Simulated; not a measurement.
# How the lattice of SrHg takes up heat

SrHg (space group Pm3̄m, No. 221); a = 3.918 Å. The phonons behind the curve were computed with PBEsol by density-functional perturbation theory on 4 × 4 × 4 wavevectors (a plane-wave cutoff of 420 eV and 12 × 12 × 12 k-points), at the computed lattice constants.

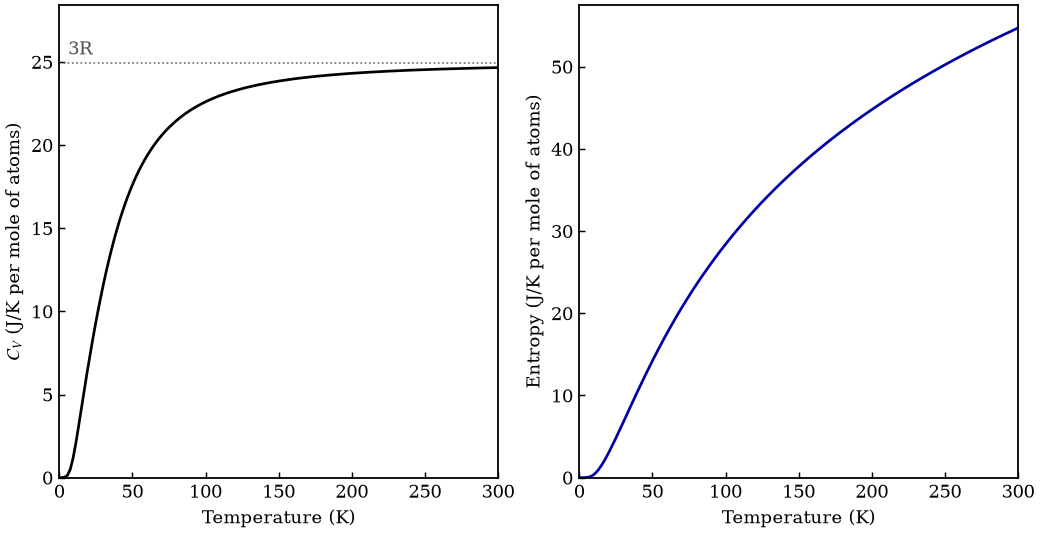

At 300 K the heat capacity is 24.7 J/K per mole of atoms, 99 % of the classical 3R = 24.9. Half of 3R is reached at 32 K and 90 % at 96 K. The highest phonon frequency is 120 cm⁻¹, which corresponds to 172 K: far below that temperature the stiffest modes are hardly excited. The vibrational entropy at 300 K is 54.7 J/K per mole of atoms. All of this is harmonic, at constant volume.

Cost of the run (DFPT phonons, PBEsol, SrHg, 2 atoms, k-mesh 12×12×12, cutoff 420 eV, q-mesh 4×4×4): 8.8 min of wall time on 4 threads of Arm Neoverse V1, shared host.
